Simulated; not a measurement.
# BaS and BaTe: how the bands change down the column

BaS and BaTe in one structure type (Fm3̄m), both from an r²SCAN calculation by the program. They differ in one element alone, S and Te, which stand in one column of the periodic table. Each panel has its zero at its own valence-band top.

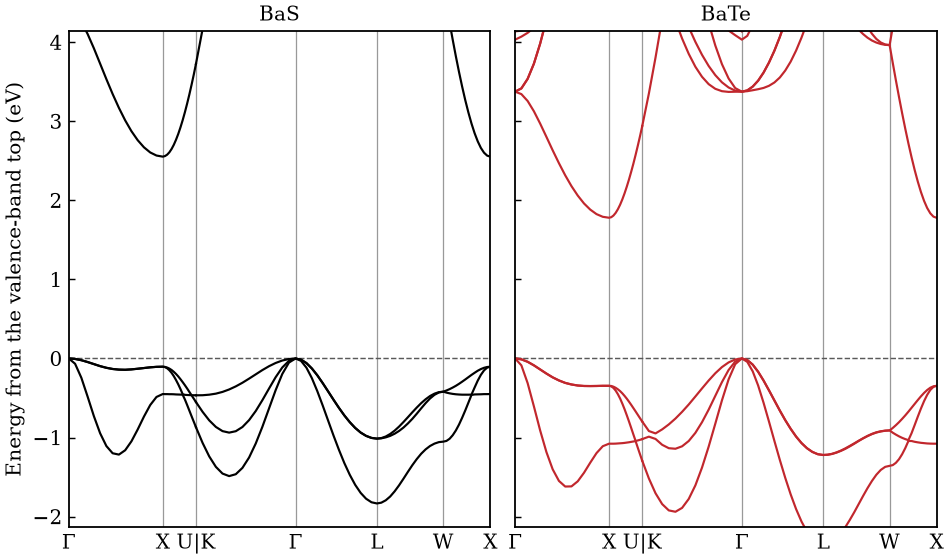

| compound | a (Å) | gap on the path (eV) | kind | valence top | conduction bottom |
| --- | --- | --- | --- | --- | --- |
| BaS | 6.39 | 2.55 | indirect | Γ | X |
| BaTe | 6.82 | 1.78 | indirect | Γ | X |

From BaS to BaTe the gap falls, from 2.55 to 1.78 eV. Both gaps are indirect on this path. Spin–orbit coupling is left out, which matters most for the heaviest of them.

What the underlying runs cost (SCF, bands and DOS, r2SCAN, 2 atoms, k-mesh 8×8×8, cutoff 500 eV), on shared hosts:

| formula | dense mesh | hardware | wall time |
| --- | --- | --- | --- |
| BaS | 14×14×14 | 2 threads of Intel Xeon Platinum 8488C (Sapphire Rapids) | 13 s |
| BaTe | 12×12×12 | 2 threads of Arm Neoverse V2 | 11 s |
